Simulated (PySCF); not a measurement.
# C3H6NSi (SMILES [SiH3]CC1[C]=N1): UM06-2X/def2-SVP

Aim: the vertical ionisation energy of C3H6NSi at UM06-2X/def2-SVP, from 2 runs. Input form: a Python script.

The results are computed with PySCF 2.14.0.

**1. Starting point**

The species is C3H6NSi (11 atoms), meant as a doublet with charge 0. As SMILES, `[SiH3]CC1[C]=N1`. Geometry: relaxed at GFN2-xTB. This is one conformer, not always the lowest.

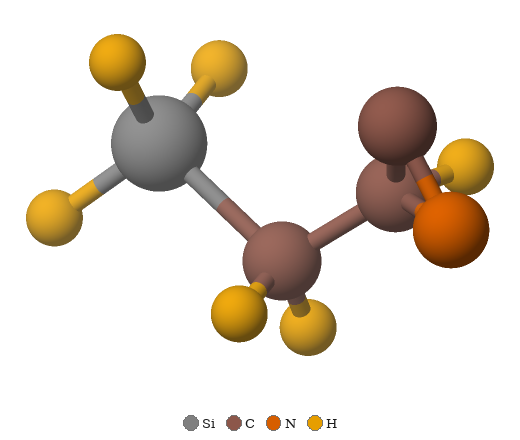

Viewed from a chosen angle; silicon grey, carbon brown, nitrogen orange, hydrogen amber.

**2. A single-point energy at UM06-2X/def2-SVP**

calc.py

```python
# [SiH3]CC1[C]=N1
from pyscf import gto, dft

molecule = gto.M(
    atom=[
    ('Si', (-1.132720, -0.249630, 1.064360)),
    ('C', (0.614030, 0.157150, 0.367050)),
    ('C', (0.676350, -0.144480, -1.080040)),
    ('C', (0.092280, 0.731330, -2.083610)),
    ('N', (1.317410, 0.934930, -2.043610)),
    ('H', (-1.088810, -0.016450, 2.507690)),
    ('H', (-2.099950, 0.627660, 0.410130)),
    ('H', (-1.427250, -1.653530, 0.778300)),
    ('H', (0.819920, 1.214700, 0.533270)),
    ('H', (1.360100, -0.427140, 0.905750)),
    ('H', (0.868650, -1.174530, -1.359280)),
],
    spin=1,
    basis='def2-svp',
    verbose=4,
    max_memory=1860,
    charge=0,
)

mf = dft.UKS(molecule)
mf.xc = 'm06-2x'
mf.grids.level = 6
mf.conv_tol = 1e-10
mf.kernel()
if not mf.converged:
    mf = mf.newton().run(mf.mo_coeff, mf.mo_occ)

energy = mf.e_tot
print('E = %.10f Eh' % energy)
```

Command:

```sh
$ OMP_NUM_THREADS=1 python calc.py
```

The program printed:

```text
PySCF version 2.14.0

[INPUT] num. atoms = 11
[INPUT] num. electrons = 45
[INPUT] charge = 0
[INPUT] spin (= nelec alpha-beta = 2S) = 1
[INPUT] symmetry False subgroup None
[INPUT] Mole.unit = angstrom
[INPUT] Symbol           X                Y                Z      unit          X                Y                Z       unit  Magmom
[INPUT]  1 Si    -1.132720000000  -0.249630000000   1.064360000000 AA   -2.140530575817  -0.471732332475   2.011348897942 Bohr   0.0
[INPUT]  2 C      0.614030000000   0.157150000000   0.367050000000 AA    1.160348532267   0.296970460475   0.693623974022 Bohr   0.0
[INPUT]  3 C      0.676350000000  -0.144480000000  -1.080040000000 AA    1.278116264350  -0.273027630477  -2.040979803575 Bohr   0.0
[INPUT]  4 C      0.092280000000   0.731330000000  -2.083610000000 AA    0.174383926775   1.382013406678  -3.937452250405 Bohr   0.0
[INPUT]  5 N      1.317410000000   0.934930000000  -2.043610000000 AA    2.489544093763   1.766761645640  -3.861863205422 Bohr   0.0
[INPUT]  6 H     -1.088810000000  -0.016450000000   2.507690000000 AA   -2.057552701688  -0.031085994749   4.738847305311 Bohr   0.0
[INPUT]  7 H     -2.099950000000   0.627660000000   0.410130000000 AA   -3.968330375280   1.186105499345   0.775033375468 Bohr   0.0
[INPUT]  8 H     -1.427250000000  -1.653530000000   0.778300000000 AA   -2.697111611285  -3.124718838752   1.470773842749 Bohr   0.0
[INPUT]  9 H      0.819920000000   1.214700000000   0.533270000000 AA    1.549424244053   2.295450323509   1.007734250447 Bohr   0.0
[INPUT] 10 H      1.360100000000  -0.427140000000   0.905750000000 AA    2.570216502021  -0.807177616847   1.711619437325 Bohr   0.0
[INPUT] 11 H      0.868650000000  -1.174530000000  -1.359280000000 AA    1.641510598103  -2.219540025085  -2.568666926599 Bohr   0.0

nuclear repulsion = 195.963134246438
number of shells = 50
number of NR pGTOs = 174
number of NR cGTOs = 104
basis = def2-svp
ecp = {}

******** <class 'pyscf.dft.uks.UKS'> ********
method = UKS
initial guess = minao
damping factor = 0
level_shift factor = 0
DIIS = <class 'pyscf.scf.diis.CDIIS'>
diis_start_cycle = 1
diis_space = 8
diis_damp = 0
SCF conv_tol = 1e-10
SCF conv_tol_grad = None
SCF max_cycles = 50
direct_scf = True
direct_scf_tol = 1e-13
number electrons alpha = 23  beta = 22
XC library pyscf.dft.libxc version 7.0.0
    S. Lehtola, C. Steigemann, M. J.T. Oliveira, and M. A.L. Marques.,  SoftwareX 7, 1–5 (2018)
XC functionals = m06-2x
    Y. Zhao and D. G. Truhlar.,  Theor. Chem. Acc. 120, 215 (2008)
    Y. Zhao and D. G. Truhlar.,  Theor. Chem. Acc. 120, 215 (2008)
radial grids:
    Treutler-Ahlrichs [JCP 102, 346 (1995); DOI:10.1063/1.469408] (M4) radial grids

becke partition: Becke, JCP 88, 2547 (1988); DOI:10.1063/1.454033
pruning grids: <function nwchem_prune>
grids dens level: 6
symmetrized grids: False
atomic radii adjust function: <function treutler_atomic_radii_adjust>
small_rho_cutoff = 0
Set gradient conv threshold to 1e-05
tot grids = 522360
init E= -462.312312385254
[... the frontier-level lines of each cycle are left out ...]

cycle= 1 E= -461.671589783539  delta_E= 0.641  |g|= 0.209  |ddm|= 2.38
cycle= 2 E= -461.6772998556  delta_E= -0.00571  |g|= 0.227  |ddm|= 0.436
cycle= 3 E= -461.699101626194  delta_E= -0.0218  |g|= 0.0614  |ddm|= 0.238
cycle= 4 E= -461.700713183882  delta_E= -0.00161  |g|= 0.0265  |ddm|= 0.0736
cycle= 5 E= -461.70112142877  delta_E= -0.000408  |g|= 0.00721  |ddm|= 0.0336
cycle= 6 E= -461.701176918023  delta_E= -5.55e-05  |g|= 0.0028  |ddm|= 0.0157
cycle= 7 E= -461.701196926206  delta_E= -2e-05  |g|= 0.00196  |ddm|= 0.00994
cycle= 8 E= -461.701204837492  delta_E= -7.91e-06  |g|= 0.000772  |ddm|= 0.00713
cycle= 9 E= -461.701207192499  delta_E= -2.36e-06  |g|= 0.000336  |ddm|= 0.00388
cycle= 10 E= -461.701207603955  delta_E= -4.11e-07  |g|= 0.000134  |ddm|= 0.00163
cycle= 11 E= -461.701207662878  delta_E= -5.89e-08  |g|= 3.59e-05  |ddm|= 0.000637
cycle= 12 E= -461.70120766631  delta_E= -3.43e-09  |g|= 1.97e-05  |ddm|= 0.000128
cycle= 13 E= -461.701207666528  delta_E= -2.18e-10  |g|= 1.96e-05  |ddm|= 3.95e-05
cycle= 14 E= -461.701207666805  delta_E= -2.77e-10  |g|= 5.79e-06  |ddm|= 3.39e-05
cycle= 15 E= -461.701207666844  delta_E= -3.92e-11  |g|= 2.83e-06  |ddm|= 1.97e-05
Extra cycle  E= -461.701207666852  delta_E= -7.73e-12  |g|= 3.08e-06  |ddm|= 6.13e-06
converged SCF energy = -461.701207666852  <S^2> = 0.75566735  2S+1 = 2.0056593
E = -461.7012076669 Eh
```

Run time: 4.2 min. Hardware: 1 thread of Arm Neoverse V1, shared host; peak memory 0.62 GiB.

**3. The singlet cation at the same level**

input.py

```python
from pyscf import gto, dft

system = gto.M(
    atom='''
Si  -1.132720  -0.249630   1.064360
C    0.614030   0.157150   0.367050
C    0.676350  -0.144480  -1.080040
C    0.092280   0.731330  -2.083610
N    1.317410   0.934930  -2.043610
H   -1.088810  -0.016450   2.507690
H   -2.099950   0.627660   0.410130
H   -1.427250  -1.653530   0.778300
H    0.819920   1.214700   0.533270
H    1.360100  -0.427140   0.905750
H    0.868650  -1.174530  -1.359280
''',
    basis='def2-svp',
    max_memory=1860,
    verbose=3,
    charge=1,
)

mf = dft.RKS(system, xc='m06-2x')
mf.conv_tol = 1e-10
mf.grids.level = 6
mf.kernel()
if not mf.converged:
    mf = mf.newton().run(mf.mo_coeff, mf.mo_occ)

e_tot = mf.e_tot
print('E(%s) = %.9f' % ('M06-2X', e_tot))
```

Command:

```sh
$ OMP_NUM_THREADS=1 python input.py
```

The program printed:

```text
converged SCF energy = -461.368187331678
E(M06-2X) = -461.368187332
```

Wall time 2 min (1 thread of Arm Neoverse V1, shared host); peak memory 0.61 GiB.

**4. Summary of results**

Level: UM06-2X/def2-SVP.

```
                                           quantity          value
                      doublet C3H6NSi: total energy  -461.70121 Eh
                     doublet C3H6NSi: dipole moment         2.50 D
doublet C3H6NSi: HOMO energy (highest over α and β)       -7.85 eV
 doublet C3H6NSi: LUMO energy (lowest over α and β)       -2.47 eV
                              doublet C3H6NSi: ⟨S²⟩          0.756
                       singlet cation: total energy  -461.36819 Eh
                        singlet cation: HOMO energy      -15.92 eV
                        singlet cation: LUMO energy      -10.24 eV
                      singlet cation: HOMO–LUMO gap        5.68 eV
 vertical ionisation energy (to the singlet cation)       9.062 eV
```

What this shows: The vertical ionisation energy comes to 9.06 eV (874 kJ/mol). Only the singlet of the ionised species was computed; a triplet could lie lower. Mulliken charges (doublet C3H6NSi) run from -0.24 on C2 to +0.42 on Si1; they depend strongly on the basis.
